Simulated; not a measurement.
# BaCo2As2: parallel and opposed starts

A self-consistent run ends on one state, which hangs on the start. Several orders of BaCo2As2 are therefore started and their energies compared.

Program: an electronic-structure code. Level of theory: PBEsol; plane-wave spin-polarised DFT, collinear, PAW, self-consistent single point; PAW set soft_1. Results are calculated unless marked as measured.

In doubt: warnings of the run leave room for a lower electronic state (step 3), so energies may not be the lowest and differences between runs may mislead.

### Step 1. Set-up

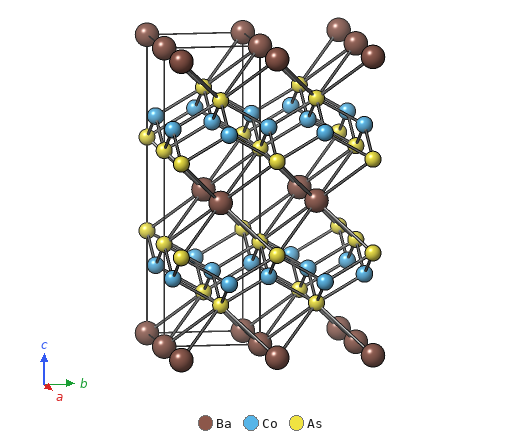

The cell as given, slightly off an axis (barium brown, cobalt blue, arsenic yellow). 2×2×1 cells are drawn. This picture shows the conventional cell, with its axes. Some periodic images of atoms are drawn too.

### Step 2. Start 1: ferro ++

The density is converged from the given moments; the state reached depends on that start.

All moments start parallel, the simplest order.

Contents of input.yaml:

```yaml
crystal:
  lattice:
    - [-2.0009678431, 2.0009678431, 6.1956056272]
    - [2.0009678431, -2.0009678431, 6.1956056272]
    - [2.0009678431, 2.0009678431, -6.1956056272]
  atoms:
    - { symbol: Ba, position: [0.0, 0.0, 0.0] }
    - { symbol: Co, position: [0.75, 0.25, 0.5], spin: 2.0 }
    - { symbol: Co, position: [0.25, 0.75, 0.5], spin: 2.0 }
    - { symbol: As, position: [0.65708188, 0.65708188, 0.0] }
    - { symbol: As, position: [0.34291812, 0.34291812, 0.0] }
magnetization:
  spin_polarized: true
kpoints:
  mp_grid: { grid: [14, 14, 14] }
hamiltonian:
  xc: pbesol
  pseudopotentials: { kind: paw, paw: { folder: soft_1 }, xc_functional: pbe }
scf:
  occupations: { method: fermi_dirac, width: 0.1 }
  lower_state_search: "off"
checkpoint:
  write: ground.run
  compress: false
  write_wavefunctions: false
  write_every: 100000
```

On the command line:

```sh
> dft run input.yaml --threads 4 --pin off --max-ram 8192MiB --backend cpu --events-out ev --progress --plain --runs-dir out
```

Numbers of over 12 decimals in the logs are rounded to 6 here.

Log:

```text
basis.fft_grid_basis auto: the FFT boxes are laid along the combinations [[1, 0, 1], [0, 1, 1], [0, 0, 1]] of the cell's own vectors, 4.002, 4.002 and 6.811 Å long. The dense box has 27×27×48 points. Along the cell's own vectors, as sized, it would have 48×48×48, 3.16 times as many. Of the 16 symmetry operations that the crystal satisfies within crystal.symmetry.tolerance (time reversal apart; of a slab, those that k [...]
Engine: dft, aarch64-unknown-linux-gnu
Pseudopotentials: kind: paw
Pseudopotential: Ba, paw, valence charge 10, recommended cutoff 420 eV (normal), soft_1/Ba.paw
Pseudopotential: Co, paw, valence charge 17, recommended cutoff 420 eV (normal), soft_1/Co.paw
Pseudopotential: As, paw, valence charge 15, recommended cutoff 420 eV (normal), soft_1/As.paw
Functional definition: PBEsol
  exchange = pbesol_x
  correlation = pbesol_c
Crystal: 5 atoms, lattice volume = 99.226 Å³
Basis set: ecut = 420 eV, 1953 PW (Γ), FFT grids on a1+a3, a2+a3, a3
Bands: 47, of which v1, the nominal top of the filled ones, is band 37 counted from 1 (36 counted from 0)
Symmetry: 16 space group operations
Space group: I4/mmm (ITA 139), of the structure as read, at distance tolerance 4.6e-5 Å
Magnetic group: BNS 139.531 (UNI 1191), of the structure as read, at distance tolerance 4.6e-5 Å
k-points: 244 of 2744
Non-local potential: Ba, projectors of the file, l = 0: 3, l = 1: 2, l = 2: 2, l = 3: 2
Non-local potential: Co, projectors of the file, l = 0: 3, l = 1: 2, l = 2: 3, l = 3: 1
Non-local potential: As, projectors of the file, l = 0: 2, l = 1: 2, l = 2: 3, l = 3: 1
PAW form: soft (Blöchl's): semilocal exchange-correlation on the pseudo side does not see the compensation charge
PAW frozen core: Ba, regenerated for the run's functional, and the local potential with it (the file was generated under x = pbe(κ = 0.804, μ = 0.219515), c = pbe(β = 0.066725))
PAW frozen core: Co, regenerated for the run's functional, and the local potential with it (the file was generated under x = pbe(κ = 0.804, μ = 0.219515), c = pbe(β = 0.066725))
PAW frozen core: As, regenerated for the run's functional, and the local potential with it (the file was generated under x = pbe(κ = 0.804, μ = 0.219515), c = pbe(β = 0.066725))
PAW one-centre angular grid: Ba, 194 points (default); XC on 64 Gauss nodes
PAW one-centre angular grid: Co, 590 points (default); XC on 64 Gauss nodes
PAW one-centre angular grid: As, 590 points (default); XC on 64 Gauss nodes
Initial density: superposition of atomic densities (chi_scale 0.1, normalization cell, long waves kept (reshape's long-wave potential 0.02 eV rms))
Starting moments: Σ|m| = 4 μB on 2 of 5 sites
Initial wavefunctions: pseudopotential atomic-orbital guess
Functional: x = pbesol(κ = 0.804, μ = 0.123457), c = pbesol(β = 0.046)
SCF iter   1: F=—  HF=-25679.276349 eV  |F-HF|=—  |Δ(HF+E_count)|=         —  Δρ=1.08e-1 (↑2.83e-2 ↓1.08e-1)  dr2=1.05e1  dr2_m=3.26e0  M=1.773 μB ∫|m|=1.996 μB  β_m=0.30  ethr=3.10e-3  ⟨swp⟩=9.8  Hψ=105572  notcnv=0  defer=80
preconditioner: auto → Kerker (q_TF=auto, 2.598 Å⁻¹)  [metal: Δε(μ)=0.004 eV  Ē_g=8.614 eV  σ=0.100 eV  W_gap=0.01  n_scr=32 (ndim 8)  ℏωp=22.4 eV  f_vac=0.000  D(μ)=2.83/eV (n_scr^D=24)]
spin=Collinear: Kerker preconditioning applied to the charge; magnetization (m = ρ↑ − ρ↓) channel mixes plain (no charge-response kernel on spin).
SCF iter   2: F=—  HF=-25678.716817 eV  |F-HF|=—  |Δ(HF+E_count)|=   5.60e-1  Δρ=5.53e-2 (↑5.53e-2 ↓2.04e-2)  dr2=3.81e0  dr2_m=9.29e-1  M=2.097 μB ∫|m|=2.376 μB  β_m=0.30  ethr=3.10e-3  ⟨swp⟩=3.0  Hψ=40440  notcnv=0  defer=700
SCF iter   3: F=—  HF=-25678.411467 eV  |F-HF|=—  |Δ(HF+E_count)|=   3.05e-1  Δρ=5.23e-2 (↑2.44e-2 ↓5.23e-2)  dr2=2.10e0  dr2_m=1.13e0  M=1.690 μB ∫|m|=1.941 μB  β_m=0.30  ethr=3.10e-3  ⟨swp⟩=2.8  Hψ=34465  notcnv=0  defer=668
SCF iter   4: F=—  HF=-25677.941820 eV  |F-HF|=—  |Δ(HF+E_count)|=   4.70e-1  Δρ=3.13e-2 (↑3.13e-2 ↓1.77e-2)  dr2=2.12e-1  dr2_m=5.36e-1  M=1.717 μB ∫|m|=1.947 μB  β_m=0.30  ethr=2.84e-3  ⟨swp⟩=3.5  Hψ=39285  notcnv=0  defer=645
SCF iter   5: F=—  HF=-25677.980424 eV  |F-HF|=—  |Δ(HF+E_count)|=   3.86e-2  Δρ=2.47e-2 (↑2.47e-2 ↓1.84e-2)  dr2=6.04e-2  dr2_m=4.19e-1  M=1.590 μB ∫|m|=1.813 μB  β_m=0.30  ethr=2.87e-4  ⟨swp⟩=2.5  Hψ=34165  notcnv=0  defer=637
SCF iter   6: F=—  HF=-25678.025921 eV  |F-HF|=—  |Δ(HF+E_count)|=   4.55e-2  Δρ=1.94e-2 (↑1.94e-2 ↓1.77e-2)  dr2=7.21e-3  dr2_m=3.12e-1  M=1.493 μB ∫|m|=1.705 μB  β_m=0.30  ethr=8.16e-5  ⟨swp⟩=2.1  Hψ=40693  notcnv=0  defer=638
SCF iter   7: F=—  HF=-25678.039433 eV  |F-HF|=—  |Δ(HF+E_count)|=   1.35e-2  Δρ=1.72e-2 (↑1.49e-2 ↓1.72e-2)  dr2=4.08e-3  dr2_m=2.33e-1  M=1.415 μB ∫|m|=1.613 μB  β_m=0.30  ethr=9.75e-6  ⟨swp⟩=2.0  Hψ=31659  notcnv=0  defer=638
SCF iter   8: F=—  HF=-25678.062340 eV  |F-HF|=—  |Δ(HF+E_count)|=   2.29e-2  Δρ=1.57e-2 (↑1.18e-2 ↓1.57e-2)  dr2=1.59e-2  dr2_m=1.72e-1  M=1.352 μB ∫|m|=1.535 μB  β_m=0.30  ethr=5.51e-6  ⟨swp⟩=2.2  Hψ=41210  notcnv=0  defer=638
SCF iter   9: F=—  HF=-25678.069240 eV  |F-HF|=—  |Δ(HF+E_count)|=   6.90e-3  Δρ=1.26e-2 (↑1.06e-2 ↓1.26e-2)  dr2=5.00e-3  dr2_m=1.22e-1  M=1.304 μB ∫|m|=1.476 μB  β_m=0.30  ethr=5.51e-6  ⟨swp⟩=2.1  Hψ=37236  notcnv=0  defer=622
SCF iter  10: F=—  HF=-25678.077307 eV  |F-HF|=—  |Δ(HF+E_count)|=   8.07e-3  Δρ=1.07e-2 (↑9.05e-3 ↓1.07e-2)  dr2=3.35e-3  dr2_m=8.83e-2  M=1.262 μB ∫|m|=1.423 μB  β_m=0.30  ethr=5.51e-6  ⟨swp⟩=1.5  Hψ=23880  notcnv=0  defer=622
[...]
spin-set hold released at iteration 10 (site moments contracting): the magnetisation degrees of freedom join the quasi-Newton model from the next iteration; the mixer history was flushed
SCF iter  11: F=—  HF=-25678.083004 eV  |F-HF|=—  |Δ(HF+E_count)|=   5.70e-3  Δρ=8.47e-3 (↑8.47e-3 ↓8.28e-3)  dr2=2.20e-4  dr2_m=6.38e-2  M=1.228 μB ∫|m|=1.379 μB  β_m=0.47  ethr=4.53e-6  ⟨swp⟩=1.5  Hψ=25489  notcnv=0  defer=620
SCF iter  12: F=—  HF=-25678.108412 eV  |F-HF|=—  |Δ(HF+E_count)|=   2.54e-2  Δρ=1.06e-2 (↑2.50e-3 ↓1.06e-2)  dr2=1.40e-1  dr2_m=1.56e-2  M=1.094 μB ∫|m|=1.205 μB  β_m=0.65  ethr=2.97e-7  ⟨swp⟩=3.5  Hψ=55068  notcnv=0  defer=620
SCF iter  13: F=—  HF=-25678.099065 eV  |F-HF|=—  |Δ(HF+E_count)|=   9.35e-3  Δρ=1.42e-3 (↑1.42e-3 ↓5.42e-4)  dr2=2.70e-3  dr2_m=3.19e-4  M=1.000 μB ∫|m|=1.090 μB  β_m=0.82  ethr=2.97e-7  ⟨swp⟩=3.4  Hψ=56184  notcnv=0  defer=626
SCF iter  14: F=—  HF=-25678.099246 eV  |F-HF|=—  |Δ(HF+E_count)|=   1.81e-4  Δρ=7.63e-4 (↑7.63e-4 ↓3.92e-4)  dr2=1.04e-3  dr2_m=6.40e-5  M=0.983 μB ∫|m|=1.066 μB  β_m=0.91  ethr=2.97e-7  ⟨swp⟩=2.0  Hψ=38181  notcnv=0  defer=634
SCF iter  15: F=—  HF=-25678.099253 eV  |F-HF|=—  |Δ(HF+E_count)|=   6.99e-6  Δρ=2.44e-4 (↑7.52e-5 ↓2.44e-4)  dr2=7.46e-5  dr2_m=9.57e-6  M=0.971 μB ∫|m|=1.050 μB  β_m=0.87  ethr=2.97e-7  ⟨swp⟩=2.0  Hψ=37484  notcnv=0  defer=634
SCF iter  16: F=—  HF=-25678.099253 eV  |F-HF|=—  |Δ(HF+E_count)|=   4.14e-7  Δρ=2.25e-4 (↑1.52e-4 ↓2.25e-4)  dr2=1.15e-4  dr2_m=1.75e-6  M=0.967 μB ∫|m|=1.046 μB  β_m=0.94  ethr=1.01e-7  ⟨swp⟩=2.0  Hψ=31365  notcnv=0  defer=634
SCF iter  17: F=—  HF=-25678.099244 eV  |F-HF|=—  |Δ(HF+E_count)|=   8.65e-6  Δρ=2.12e-5 (↑1.63e-5 ↓2.12e-5)  dr2=1.50e-6  dr2_m=8.46e-9  M=0.965 μB ∫|m|=1.043 μB  β_m=0.96  ethr=1.01e-7  ⟨swp⟩=2.0  Hψ=25640  notcnv=0  defer=634
SCF iter  18: F=—  HF=-25678.099244 eV  |F-HF|=—  |Δ(HF+E_count)|=   7.39e-8  Δρ=2.29e-5 (↑1.93e-5 ↓2.29e-5)  dr2=1.79e-6  dr2_m=3.76e-9  M=0.965 μB ∫|m|=1.043 μB  β_m=0.96  ethr=2.03e-9  ⟨swp⟩=1.7  Hψ=23297  notcnv=0  defer=634
SCF iter  19: F=—  HF=-25678.099244 eV  |F-HF|=—  |Δ(HF+E_count)|=   1.17e-7  Δρ=7.76e-6 (↑5.17e-6 ↓7.76e-6)  dr2=1.77e-7  dr2_m=1.92e-9  M=0.965 μB ∫|m|=1.043 μB  β_m=0.79  ethr=2.03e-9  ⟨swp⟩=1.0  Hψ=22290  notcnv=0  defer=634
SCF iter  20: F=-25678.099244 eV  HF=-25678.099244 eV  |F-HF|=5.51e-9  |Δ(HF+E_count)|=   1.45e-8  Δρ=1.01e-6 (↑8.15e-7 ↓1.01e-6)  dr2=7.74e-9  dr2_m=5.26e-11  M=0.965 μB ∫|m|=1.043 μB  ethr=1.35e-10  ⟨swp⟩=2.1  Hψ=43145  notcnv=0
SCF 1 converged in 20 iterations: F = -25678.099244 eV  dr2 = 7.74e-9
  greatest PAW one-centre occupation: 1.001 electrons in one spin orbital (limit 2), on the Co atom at site 2 (counted from 0), in its partial waves of l = 1
SCF converged after 20 iterations
Magnetization: 0.9653 μB (37.4826 up, 36.5174 down)
Absolute magnetization: 1.0440 μB (∫|ρ↑−ρ↓|, with the PAW one-centre terms)
Spin contamination: 0.0418 ħ² per cell (⟨S²⟩ above its minimum at these occupations)
Per-site moments (μB) at R_I (Å): [(0.010309, 1.416765), (0.469101, 0.952287), (0.469101, 0.952287), (-0.000342749, 0.952287), (-0.000342749, 0.952287)]
Free energy (F): -25678.099244 eV
Harris-Foulkes:  -25678.099244 eV  (|F-HF|=5.51e-9)
Internal energy: -25677.975043 eV  (E = F + TS)
E sigma→0 (E₀):  -25678.037143 eV
Entropy (-TS):   -0.124201 eV (-24.840 meV/atom)
Fermi energy:    12.377732 eV
--- Per-component energies (eV) ---
  E_band       = -1115.461811
  E_kinetic    = 947.004442
  E_local      = -14103.380899  (includes V_loc(G=0)·N_el)
  E_nonlocal   = 194.152518
  E_hartree    = 6879.683103
  E_xc         = -521.279378
  E_vxc        = -514.508893  (∫ρ·V_xc dr)
  E_paw        = -12141.821705  (= ΣΔE_a)
  E_vpaw       = -1398.104339  (= ΣTr[D̂ρ^β])
  E_aug_tail   = -0.000054  (compensation charges beyond the density's cutoff)
  E_ewald      = -6934.794207
  E_core_change = 2.461137  (= ΣΔE_core)
  E_smearing   = -0.124201  (= −TS)
  E_closure    = 0.000000  (closes the sum)
  Σ components = -25678.099244   (vs F -25678.099244, Δ=0.00e0)
```

The job ended after 53 s (4 threads of Arm Neoverse V2, shared host; peak memory 1.5 GiB).

Site moment by atom:

```
atom  site moment (μB)
 Ba1             0.010
 Co2             0.469
 Co3             0.469
 As4             0.000
 As5             0.000
```

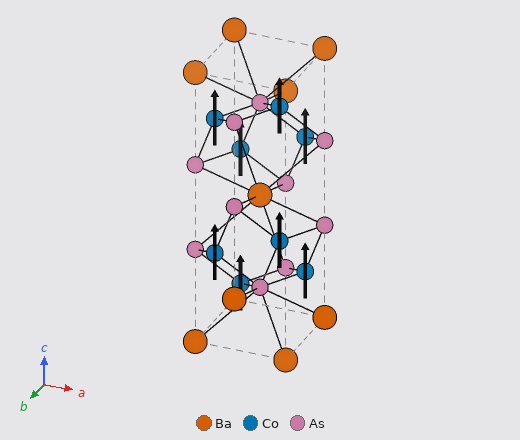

Site moment as arrows, the longest 0.469 μB. Up and down stand for the sign. Arrows give size and sign along the axis of quantisation, drawn up and down the page. Some periodic images of atoms are drawn too.

The run ends ferromagnetic, with moments up to 0.469 μB.

### Step 3. Order 2, typed as antiferro +−

Now an order with opposed moments, at the same cutoff and smearing.

Edit input.yaml of step 2 so:

```diff
@@ -8,3 +8,3 @@
     - { symbol: Co, position: [0.75, 0.25, 0.5], spin: 2.0 }
-    - { symbol: Co, position: [0.25, 0.75, 0.5], spin: 2.0 }
+    - { symbol: Co, position: [0.25, 0.75, 0.5], spin: -2.0 }
     - { symbol: As, position: [0.65708188, 0.65708188, 0.0] }
```

Log:

```text
[...]
Crystal: 5 atoms, lattice volume = 99.226 Å³
Basis set: ecut = 420 eV, 1953 PW (Γ), FFT grids on a1+a3, a2+a3, a3
Bands: 47, of which v1, the nominal top of the filled ones, is band 37 counted from 1 (36 counted from 0)
Symmetry: 8 space group operations
[...]
k-points: 244 of 2744 (time reversal used)
[...]
Starting moments: Σ|m| = 4 μB on 2 of 5 sites
Starting magnetic order: antiferromagnet; an inversion exchanges its spin sublattices: spin-degenerate at every k-point
[...]
SCF iter   1: F=—  HF=-25679.194636 eV  |F-HF|=—  |Δ(HF+E_count)|=         —  Δρ=8.03e-2 (↑8.03e-2 ↓8.03e-2)  dr2=1.06e1  dr2_m=3.42e0  M=-0.000 μB ∫|m|=1.909 μB  β_m=0.30  ethr=3.10e-3  ⟨swp⟩=9.3  Hψ=105168  notcnv=0  defer=284
[...]
SCF iter  31: F=-25678.079592 eV  HF=-25678.079592 eV  |F-HF|=1.58e-9  |Δ(HF+E_count)|=   5.26e-9  Δρ=7.94e-7 (↑5.49e-7 ↓7.94e-7)  dr2=1.55e-9  dr2_m=5.86e-11  M=0.000 μB ∫|m|=0.000 μB  ethr=4.88e-11  ⟨swp⟩=1.0  Hψ=49069  notcnv=0
WARN: the starting moments were not kept: the SCF closed with an absolute magnetisation of 2.7e-5 μB, where they sum to 4 μB in size (2 sites). That is at most 0.1 of that sum. Measured as dr2_m measures the in/out step, that magnetisation stands 1.1e-9 eV from none, at or under the dr2_threshold of 1.0e-7 eV: it is no larger than a step whose dr2_m would equal this threshold. The system may hold no moment; this SCF  [...]
The SCF converged. Along the directions that its mixing steps explored, a Ritz value of the dielectric operator 1 − χ₀K read negative at each of the last 4 readings (its real part and the size of its imaginary part sum to between -0.28 and -0.28).
SCF 1 converged in 31 iterations: F = -25678.079592 eV  dr2 = 1.55e-9
[...]
No search for a lower state was made along the close's negative reading: the deck asks for none (scf.lower_state_search: off) (following: asked_to_warn; scf.lower_state_search in the input reference).
SCF converged after 31 iterations
Magnetization: 0.0000 μB (37.0000 up, 37.0000 down)
Absolute magnetization: 0.0000 μB (∫|ρ↑−ρ↓|, with the PAW one-centre terms)
[...]
Per-site moments (μB) at R_I (Å): [(2.5562632095289837e-7, 1.416765), (2.183282573323169e-5, 0.952287), (3.7387629117510347e-7, 0.952287), (1.9287376714078885e-7, 0.952287), (1.928737671072814e-7, 0.952287)]
Free energy (F): -25678.079592 eV
[...]
Internal energy: -25677.905950 eV  (E = F + TS)
E sigma→0 (E₀):  -25677.992771 eV
Entropy (-TS):   -0.173643 eV (-34.729 meV/atom)
Fermi energy:    12.395835 eV
[...]
```

Wall time 2.4 min (4 threads); peak memory 1.6 GiB; 9.7 min of CPU time.

The site moment vanishes on all atoms.

The run ends non-magnetic by the rule used here (no moment over 0.15 μB; the largest is 0.000), 3.93 meV an atom above the first run in free energy.

### Step 4. Order 3, typed as antiferro q=(0,0,1/2) +−−+

Wavevectors q are in fractions of the reciprocal vectors of the first cell as typed.

This order needs a doubled cell of 10 atoms.

input.yaml, the sections that differ from step 3:

```yaml
crystal:
  lattice:
    - [-2.0009678431, 2.0009678431, 6.1956056272]
    - [2.0009678431, -2.0009678431, 6.1956056272]
    - [4.0019356862, 4.0019356862, -12.3912112544]
  atoms:
    - { symbol: Ba, position: [0.0, 0.0, 0.0] }
    - { symbol: Ba, position: [0.0, 0.0, 0.5] }
    - { symbol: Co, position: [0.75, 0.25, 0.25], spin: 2.0 }
    - { symbol: Co, position: [0.75, 0.25, 0.75], spin: -2.0 }
    - { symbol: Co, position: [0.25, 0.75, 0.25], spin: -2.0 }
    - { symbol: Co, position: [0.25, 0.75, 0.75], spin: 2.0 }
    - { symbol: As, position: [0.65708188, 0.65708188, 0.0] }
    - { symbol: As, position: [0.65708188, 0.65708188, 0.5] }
    - { symbol: As, position: [0.34291812, 0.34291812, 0.0] }
    - { symbol: As, position: [0.34291812, 0.34291812, 0.5] }
kpoints:
  mp_grid: { grid: [14, 14, 7] }
# magnetization, hamiltonian, scf, checkpoint: as in step 3
```

Log:

```text
[...]
Crystal: 10 atoms, lattice volume = 198.451 Å³
Basis set: ecut = 420 eV, 3895 PW (Γ), FFT grids on a1+a2+a3, a2, −a1+a2
Bands: 94, of which v1, the nominal top of the filled ones, is band 74 counted from 1 (73 counted from 0)
Symmetry: 8 space group operations
[...]
k-points: 228 of 1372
[...]
Starting moments: Σ|m| = 8 μB on 4 of 10 sites
[...]
Free energy (F): -51356.164874 eV
[...]
Internal energy: -51355.847769 eV  (E = F + TS)
E sigma→0 (E₀):  -51356.006321 eV
Entropy (-TS):   -0.317105 eV (-31.711 meV/atom)
Fermi energy:    12.395070 eV
[...]
[key lines of the parts left out:]
SCF converged after 27 iterations
Magnetization: 0.0000 μB (74.0000 up, 74.0000 down)
```

The job ended after 2.5 min (4 threads; peak memory 4.1 GiB; 10 min of CPU time).

Site moment by atom:

| atom | site moment (μB) |
| --- | --- |
| Ba1 | 0.000 |
| Ba2 | 0.000 |
| Co3 | 0.323 |
| Co4 | -0.323 |
| Co5 | -0.323 |
| Co6 | 0.323 |
| As7 | 0.000 |
| As8 | 0.000 |
| As9 | 0.000 |
| As10 | 0.000 |

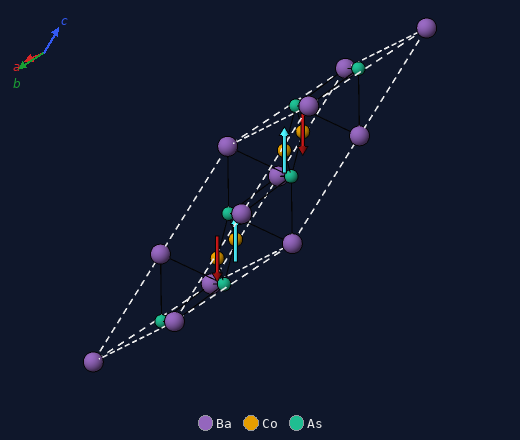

Site moment as arrows, the longest 0.323 μB. Up and down stand for the sign. Arrows give size and sign along the axis of quantisation, drawn up and down the page. The two directions have two colours. Bonds to atoms that aren't drawn are left out. Some periodic images of atoms are drawn too.

The run ends antiferromagnetic, with moments up to 0.323 μB, 3.36 meV an atom above the first run in free energy.

(Continued in part 2 of 2.)

[Logs and program files are shortened in this print: banners, set-up blocks, solver, clock and traceback lines can be left out without a mark of their own.]

[Logs are printed without paths, hosts, clocks, repeated set-up lines and the standing remarks that a program may print on its own settings, such as how far it seeks lower states.]

[Hosts, paths, dates, database ids (printed as entryN), source tags and the programs' standing remarks are cut or masked in the printed files.]

[Where a cell is said to come from a database of computed structures, the database is the Materials Project.]
